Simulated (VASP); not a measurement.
# InSe: phonons from a supercell

Wanted: whether InSe is dynamically stable, and its vibrational spectrum. The start is a cell from a database of measured crystal structures.

Calculated with VASP 6.6.1; LDA; plane waves and PAW (In, Se).

The database entry behind the starting cell differs from later determinations by our own check (c about 1.7 % long), so it need not match the best structure at ambient conditions.

### 1. Set-up

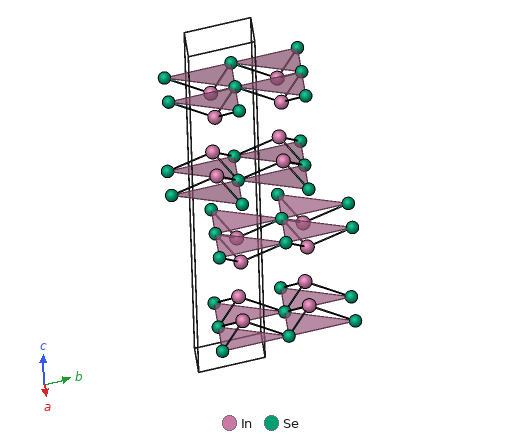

Start, viewed slightly off an axis; indium pink, selenium teal. 2×2×1 cells are drawn. Some periodic images of atoms are drawn too.

Coordinates:

```cif
data_structure
_symmetry_space_group_name_H-M 'P6_3/mmc'
_symmetry_Int_Tables_number 194
_cell_length_a 4.0500
_cell_length_b 4.0500
_cell_length_c 16.9300
_cell_angle_alpha 90.000
_cell_angle_beta 90.000
_cell_angle_gamma 120.000
_cell_volume 240.49
loop_
_atom_site_label
_atom_site_type_symbol
_atom_site_symmetry_multiplicity
_atom_site_Wyckoff_symbol
_atom_site_fract_x
_atom_site_fract_y
_atom_site_fract_z
_atom_site_occupancy
In1 In 4 f 0.66667 0.33333 0.84300 1
Se1 Se 4 f 0.66667 0.33333 0.39800 1
```

### 2. Relax the host

Cell and atoms are relaxed first, so that later runs start from this functional's own cell.

Input file INCAR:

```
SYSTEM = InSe
PREC = Accurate
ENCUT = 350
EDIFF = 1E-06
NELM = 120
ISMEAR = 0
SIGMA = 0.05
LREAL = .FALSE.
ALGO = Normal
GGA = CA
NBANDS = 26
LORBIT = 11
LWAVE = .FALSE.
LCHARG = .FALSE.
KPAR = 4
IBRION = 2
NSW = 40
ISIF = 3
EDIFFG = -0.02
POTIM = 0.4
```

Input file POSCAR:

```
InSe
1.0
    4.0500000000      0.0000000000      0.0000000000
   -2.0250000000      3.5074028853      0.0000000000
    0.0000000000      0.0000000000     16.9300000000
In Se
4 4
Direct
    0.6666666667      0.3333333333      0.8430000000
    0.3333333333      0.6666666667      0.3430000000
    0.6666666667      0.3333333333      0.6570000000
    0.3333333333      0.6666666667      0.1570000000
    0.6666666667      0.3333333333      0.3980000000
    0.3333333333      0.6666666667      0.8980000000
    0.6666666667      0.3333333333      0.1020000000
    0.3333333333      0.6666666667      0.6020000000
```

Input file KPOINTS:

```
Automatic mesh
0
Gamma
5 5 2
0 0 0
```

The projector-augmented-wave data sets are In and Se (LDA family, release 64).

Launch:

```sh
$ mpirun -np 4 vasp_std
```

The program printed:

```text
[banner, memory and clock lines left out]
running    4 mpi-ranks, on    1 nodes
 distrk:  each k-point on    1 cores,    4 groups
 distr:  one band on    1 cores,    1 groups

 POSCAR found type information on POSCAR InSe
 POSCAR found :  2 types and       8 ions
 LDA part: xc-table for (Slater(with rela. corr.)+CA(PZ))
 , standard interpolation
 POSCAR, INCAR and KPOINTS ok, starting setup
 FFT: planning ... GRIDC
 FFT: planning ... GRID_SOFT
 FFT: planning ... GRID
 WAVECAR not read
 entering main loop
       N       E                     dE             d eps       ncg     rms          rms(c)
DAV:   1     0.152526464810E+03    0.15253E+03   -0.10450E+04   520   0.803E+02
DAV:   2    -0.174905802538E+02   -0.17002E+03   -0.16421E+03   690   0.154E+02
DAV:   3    -0.325596713960E+02   -0.15069E+02   -0.14988E+02   666   0.517E+01
DAV:   4    -0.327996085623E+02   -0.23994E+00   -0.23960E+00   664   0.746E+00
DAV:   5    -0.328034540808E+02   -0.38455E-02   -0.38423E-02   684   0.903E-01    0.117E+01
DAV:   6    -0.317960869162E+02    0.10074E+01   -0.12506E+00   580   0.392E+00    0.700E+00
DAV:   7    -0.315201195364E+02    0.27597E+00   -0.84879E-01   622   0.307E+00    0.113E+00
DAV:   8    -0.315009633631E+02    0.19156E-01   -0.98357E-02   636   0.125E+00    0.581E-01
DAV:   9    -0.315008813274E+02    0.82036E-04   -0.10285E-02   608   0.433E-01    0.122E-01
DAV:  10    -0.315006462481E+02    0.23508E-03   -0.75785E-04   660   0.106E-01    0.799E-02
DAV:  11    -0.315006591621E+02   -0.12914E-04   -0.11156E-04   636   0.418E-02    0.140E-02
DAV:  12    -0.315006576944E+02    0.14677E-05   -0.50284E-06   676   0.911E-03    0.482E-03
DAV:  13    -0.315006577734E+02   -0.78964E-07   -0.97604E-07   346   0.424E-03
   1 F= -.31500658E+02 E0= -.31499588E+02  d E =-.315007E+02
 curvature:   0.00 expect dE= 0.000E+00 dE for cont linesearch  0.000E+00
 trial: gam= 0.00000 g(F)=  0.179E+01 g(S)=  0.126E+01 ort = 0.000E+00 (trialstep = 0.100E+01)
 search vector abs. value=  0.305E+01
 bond charge predicted
       N       E                     dE             d eps       ncg     rms          rms(c)
DAV:   1    -0.334799536842E+02   -0.19793E+01   -0.58102E+01   536   0.311E+01    0.630E+00
DAV:   2    -0.328397248009E+02    0.64023E+00   -0.39351E+00   598   0.885E+00    0.317E+00
DAV:   3    -0.326834692457E+02    0.15626E+00   -0.70556E-01   580   0.295E+00    0.159E+00
DAV:   4    -0.326463470601E+02    0.37122E-01   -0.34767E-02   554   0.895E-01    0.705E-01
DAV:   5    -0.326365539252E+02    0.97931E-02   -0.18321E-02   560   0.526E-01    0.229E-01
DAV:   6    -0.326366783919E+02   -0.12447E-03   -0.10182E-03   562   0.132E-01    0.118E-01
DAV:   7    -0.326366215114E+02    0.56881E-04   -0.15759E-04   628   0.491E-02    0.482E-02
DAV:   8    -0.326366224095E+02   -0.89809E-06   -0.43489E-05   602   0.252E-02    0.115E-02
DAV:   9    -0.326366238278E+02   -0.14184E-05   -0.60061E-06   544   0.103E-02    0.703E-03
DAV:  10    -0.326366234497E+02    0.37808E-06   -0.10558E-06   322   0.418E-03
   2 F= -.32636623E+02 E0= -.32636623E+02  d E =-.113597E+01
[... from here on, the cycles between the ionic steps are left out ...]
   3 F= -.32677778E+02 E0= -.32677778E+02  d E =-.117712E+01
   4 F= -.33036907E+02 E0= -.33036907E+02  d E =-.359129E+00
   5 F= -.33125044E+02 E0= -.33125044E+02  d E =-.447266E+00
   6 F= -.33223690E+02 E0= -.33223226E+02  d E =-.986460E-01
   7 F= -.33239272E+02 E0= -.33239078E+02  d E =-.114228E+00
   8 F= -.33300954E+02 E0= -.33300953E+02  d E =-.616810E-01
   9 F= -.33303440E+02 E0= -.33303440E+02  d E =-.641677E-01
  10 F= -.33303437E+02 E0= -.33303437E+02  d E =-.641648E-01
  11 F= -.33306289E+02 E0= -.33306289E+02  d E =-.285150E-02
  12 F= -.33306838E+02 E0= -.33306838E+02  d E =-.340109E-02
  13 F= -.33308184E+02 E0= -.33308184E+02  d E =-.134552E-02
  14 F= -.33308598E+02 E0= -.33308598E+02  d E =-.175926E-02
  15 F= -.33309405E+02 E0= -.33309405E+02  d E =-.807837E-03
  16 F= -.33311603E+02 E0= -.33311603E+02  d E =-.300552E-02
  17 F= -.33314905E+02 E0= -.33314905E+02  d E =-.630729E-02
  18 F= -.33316818E+02 E0= -.33316817E+02  d E =-.822015E-02
  19 F= -.33316959E+02 E0= -.33316959E+02  d E =-.836123E-02
  20 F= -.33317264E+02 E0= -.33317263E+02  d E =-.304776E-03
 trial-energy change:   -0.000305  1 .order   -0.000317   -0.001356    0.000722
 step:   0.7824(harm=  0.7919)  dis= 0.00127  next Energy=   -33.317393 (dE=-0.434E-03)
 bond charge predicted
       N       E                     dE             d eps       ncg     rms          rms(c)
DAV:   1    -0.333174609067E+02   -0.19738E-03   -0.59240E-03   522   0.324E-01    0.684E-02
DAV:   2    -0.333174127028E+02    0.48204E-04   -0.34527E-04   548   0.865E-02    0.248E-02
DAV:   3    -0.333173982357E+02    0.14467E-04   -0.54018E-05   592   0.271E-02    0.119E-02
DAV:   4    -0.333173947786E+02    0.34571E-05   -0.37378E-06   520   0.934E-03    0.561E-03
DAV:   5    -0.333173938835E+02    0.89512E-06   -0.16787E-06   344   0.534E-03
  21 F= -.33317394E+02 E0= -.33317393E+02  d E =-.435057E-03
 curvature:  -0.42 expect dE=-0.315E-04 dE for cont linesearch -0.158E-10
 trial: gam= 0.06788 g(F)=  0.638E-05 g(S)=  0.681E-04 ort = 0.211E-06 (trialstep = 0.113E+01)
 search vector abs. value=  0.800E-04
 reached required accuracy - stopping structural energy minimisation
```

The job ended after 5.6 min (4 MPI ranks of AMD EPYC 7R43, shared host; peak memory 0.88 GiB).

The logs omit lines about the potential files and the build; timing stands in the text.

From OUTCAR (step 2):

```text
ion  position               nearest neighbor table
   1  0.667  0.333  0.843-   6 2.52   6 2.52   6 2.52   3 3.15
   2  0.333  0.667  0.343-   5 2.52   5 2.52   5 2.52   4 3.15
   3  0.667  0.333  0.657-   8 2.52   8 2.52   8 2.52   1 3.15
   4  0.333  0.667  0.157-   7 2.52   7 2.52   7 2.52   2 3.15
   5  0.667  0.333  0.398-   2 2.52   2 2.52   2 2.52
   6  0.333  0.667  0.898-   1 2.52   1 2.52   1 2.52
   7  0.667  0.333  0.102-   4 2.52   4 2.52   4 2.52
   8  0.333  0.667  0.602-   3 2.52   3 2.52   3 2.52

  LATTYP: Found a hexagonal cell.
 ALAT       =     4.0500000000
 C/A-ratio  =     4.1802469136

 Subroutine GETGRP returns: Found 24 space group operations
 (whereof 12 operations were pure point group operations)

The static configuration has the point symmetry D_3d.
 The point group associated with its full space group is D_6h.

 Found     10 irreducible k-points:

   k-points           NKPTS =     10   k-points in BZ     NKDIM =     10   number of bands    NBANDS=     26

   dimension x,y,z NGX =    28 NGY =   28 NGZ =  108
   dimension x,y,z NGXF=    56 NGYF=   56 NGZF=  216

   ENCUT  =  350.0 eV  25.72 Ry    5.07 a.u.   6.18  6.18 25.83*2*pi/ulx,y,z

   NELECT =      36.0000    total number of electrons

 k-points in reciprocal lattice and weights: Automatic mesh
   0.00000000  0.00000000  0.00000000       0.020
   0.20000000  0.00000000  0.00000000       0.120
   0.40000000 -0.00000000  0.00000000       0.120
   0.20000000  0.20000000  0.00000000       0.120
   0.40000000  0.20000000  0.00000000       0.120
   0.00000000  0.00000000  0.50000000       0.020
   0.20000000  0.00000000  0.50000000       0.120
   0.40000000 -0.00000000  0.50000000       0.120
   0.20000000  0.20000000  0.50000000       0.120
   0.40000000  0.20000000  0.50000000       0.120

 average (electrostatic) potential at core
       1 -39.6763       2 -39.6763       3 -39.6763       4 -39.6763       5 -61.1042
       6 -61.1042       7 -61.1042       8 -61.1042

 E-fermi :   3.3431

 k-point     1 :       0.0000    0.0000    0.0000
  band No.  band energies     occupation
    ...
     14       2.0005      2.00000
     15       2.0005      2.00000
     16       2.0857      2.00000
     17       2.0857      2.00000
     18       3.2086      1.99986
     19       3.4775      0.00014
     20       4.9731      0.00000
     21       5.2359      0.00000
     22       5.2537      0.00000
     23       7.3045      0.00000
    ...

 k-point     2 :       0.2000    0.0000    0.0000
  band No.  band energies     occupation
    ...
     14       1.3960      2.00000
     15       1.5935      2.00000
     16       1.7365      2.00000
     17       2.0704      2.00000
     18       2.8083      2.00000
     19       5.0166      0.00000
     20       5.3467      0.00000
     21       5.4121      0.00000
     22       5.8902      0.00000
     23       6.8521      0.00000
    ...

 k-point     3 :       0.4000   -0.0000    0.0000
  band No.  band energies     occupation
    ...
     14       1.0332      2.00000
     15       1.1920      2.00000
     16       1.2393      2.00000
     17       1.3211      2.00000
     18       1.9579      2.00000
     19       4.2626      0.00000
     20       4.4245      0.00000
     21       5.1249      0.00000
     22       5.2232      0.00000
     23       6.4660      0.00000
    ...

  Total       -0.0137166     -0.0137166     -0.1172528      0.0000000     -0.0000000      0.0000000
  in kB       -0.0971594     -0.0971594     -0.8305414      0.0000000     -0.0000000      0.0000000
  external PRESSURE =      -0.3416201 kB  Pullay stress =       0.0000000 kB

  energy-cutoff  :      350.00
  volume of cell :      226.19
      direct lattice vectors                 reciprocal lattice vectors
     3.986890009  0.000000000 -0.000000000     0.250822069  0.144812189  0.000000000
    -1.993445005  3.452748030 -0.000000000     0.000000000  0.289624378  0.000000000
    -0.000000000 -0.000000000 16.431349345     0.000000000  0.000000000  0.060859274

 POSITION                                       TOTAL-FORCE (eV/Angst)
 -----------------------------------------------------------------------------------
      1.99345      1.15092     13.69111         0.000000     -0.000000     -0.002970
     -0.00000      2.30183      5.47544         0.000000     -0.000000     -0.002970
      1.99345      1.15092     10.95591         0.000000      0.000000      0.002970
     -0.00000      2.30183      2.74023        -0.000000     -0.000000      0.002970
      1.99345      1.15092      6.75751        -0.000000      0.000000     -0.005702
     -0.00000      2.30183     14.97318         0.000000     -0.000000     -0.005702
      1.99345      1.15092      1.45817        -0.000000      0.000000      0.005702
     -0.00000      2.30183      9.67384         0.000000     -0.000000      0.005702
 -----------------------------------------------------------------------------------
    total drift:                               -0.000000      0.000000      0.000000

  FREE ENERGIE OF THE ION-ELECTRON SYSTEM (eV)
  ---------------------------------------------------
  free  energy   TOTEN  =       -33.3173938835 eV

  energy  without entropy=      -33.3173930676  energy(sigma->0) =      -33.31739348

 reached required accuracy - stopping structural energy minimisation

 total charge
# of ion       s       p       d       tot
------------------------------------------
    1        1.235   1.336   0.187   2.758
    2        1.235   1.336   0.187   2.758
    3        1.235   1.336   0.187   2.758
    4        1.235   1.336   0.187   2.758
    5        1.480   2.332   0.021   3.834
    6        1.480   2.332   0.021   3.834
    7        1.480   2.332   0.021   3.834
    8        1.480   2.332   0.021   3.834
--------------------------------------------------
tot         10.860  14.674   0.834  26.367

[... 3 further parts left out ...]
```

CONTCAR:

```
InSe
   1.00000000000000
     3.9868900092379023    0.0000000000000000   -0.0000000000000000
    -1.9934450046189511    3.4527480300690976   -0.0000000000000000
    -0.0000000000000000   -0.0000000000000000   16.4313493454461153
  In              Se
     4     4
Direct
     0.6666666667000030    0.3333333332999970    0.8332313017353055
     0.3333333332999970    0.6666666667000030    0.3332313017353055
     0.6666666667000030    0.3333333332999970    0.6667686982646945
     0.3333333332999970    0.6666666667000030    0.1667686982646946
     0.6666666667000030    0.3333333332999970    0.4112569962187720
     0.3333333332999970    0.6666666667000030    0.9112569962187721
     0.6666666667000030    0.3333333332999970    0.0887430037812280
     0.3333333332999970    0.6666666667000030    0.5887430037812279
```

The gap is read on the k-mesh alone, so it is an upper bound where the band edges lie off the mesh. The data set In keeps the semicore shell frozen, which is cheaper and a little less accurate. The run keeps the 24 symmetry operations of its start, so it cannot find a distortion of lower symmetry.

The steps of the relaxation:

```csv
step,energy less that of the first step (eV),largest force (eV/Å),pressure (GPa),volume (Å³)
1,0.0000,2.8421,4.79,240.49
2,-1.1360,0.5384,-3.98,266.10
3,-1.1771,0.9345,-2.92,261.47
4,-1.5362,0.3751,-1.86,248.41
5,-1.6244,0.3014,-0.65,238.87
6,-1.7230,0.4026,0.56,232.43
7,-1.7386,0.4972,1.31,228.77
8,-1.8003,0.1625,0.13,230.60
9,-1.8028,0.0828,-0.13,231.01
10,-1.8028,0.0762,-0.16,231.05
11,-1.8056,0.0472,-0.14,230.36
12,-1.8062,0.0850,-0.12,229.87
13,-1.8075,0.0634,0.07,228.92
14,-1.8079,0.0833,0.26,227.96
15,-1.8087,0.0806,0.25,227.85
16,-1.8109,0.0722,0.22,227.53
17,-1.8142,0.0547,0.17,226.87
18,-1.8162,0.0628,0.09,225.56
19,-1.8163,0.0514,0.11,225.83
20,-1.8166,0.0237,-0.11,226.39
21,-1.8167,0.0057,-0.03,226.19
```

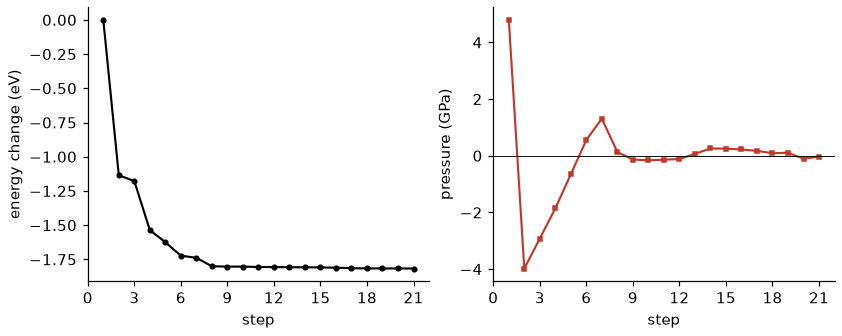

Energy and pressure along the relaxation.

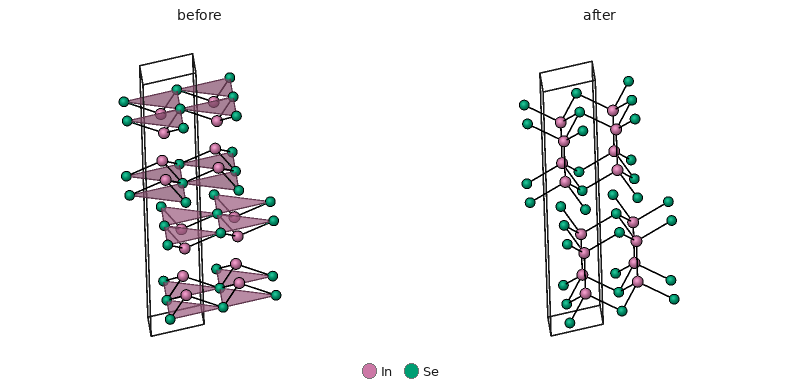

The structure before and after the relaxation, drawn at the same scale.

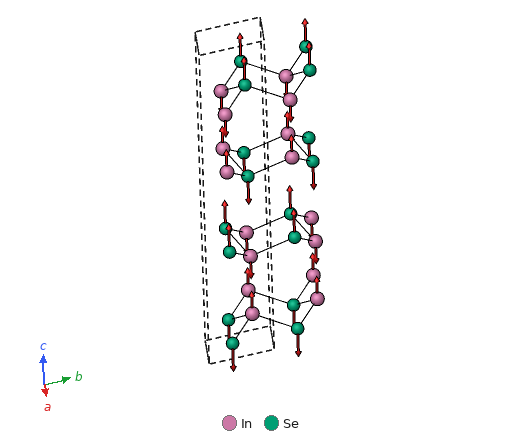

Displacements in the relaxation, exaggerated, measured against the changing cell; the longest in the cell stands for 0.22 Å. 2×2×1 cells are drawn.

```csv
"conventional cell, symmetrised",before,after,change
a (Å),4.050,3.987,-1.6 %
b (Å),4.050,3.987,-1.6 %
c (Å),16.930,16.431,-2.9 %
volume (Å³/atom),30.06,28.27,-5.9 %
```

The atoms that moved most (Å, as changes of fractional coordinates times the final cell):

```csv
atom,dx,dy,dz,length
Se7,0.000,0.000,-0.218,0.218
Se5,0.000,0.000,0.218,0.218
Se6,0.000,0.000,0.218,0.218
Se8,0.000,0.000,-0.218,0.218
In2,0.000,0.000,-0.161,0.161
In4,0.000,0.000,0.161,0.161
In3,0.000,0.000,0.161,0.161
In1,0.000,0.000,-0.161,0.161
```

The relaxed structure:

```xyz
8
Lattice="3.9869 0.0000 0.0000 -1.9934 3.4527 0.0000 0.0000 0.0000 16.4313" Properties=species:S:1:pos:R:3 pbc="T T T"
In    1.9934    1.1509   13.6911
In    0.0000    2.3018    5.4754
In    1.9934    1.1509   10.9559
In    0.0000    2.3018    2.7402
Se    1.9934    1.1509    6.7575
Se    0.0000    2.3018   14.9732
Se    1.9934    1.1509    1.4582
Se    0.0000    2.3018    9.6738
```

A gap read on the k-mesh alone can miss the band edges.

Numbers from this step:

| Item | Value |
| --- | --- |
| electronic cycles | 152 |
| electrons | 36 |
| free energy (TOTEN) | -33.32 eV |
| Fermi energy | 3.343 eV |
| pressure | -0.03416 GPa |
| metallic | no |
| gap on the k-mesh | 0.2689 eV |
| least direct gap on the k-mesh | 0.2689 eV |

The run ended after 21 ionic steps, 1.817 eV below its first step, once forces and stress met EDIFFG = -0.02.

(Continued in part 2 of 4.)

[Lines on the potential files, build, host, timing and source positions are cut from VASP's logs without a mark.]

[Logs are printed without paths, hosts, clocks, repeated set-up lines and the standing remarks that a program may print on its own settings, such as how far it seeks lower states.]

[Hosts, paths, dates, database ids (printed as entryN), source tags and the programs' standing remarks are cut or masked in the printed files.]

[Runs that stopped without an error message from VASP are left out.]
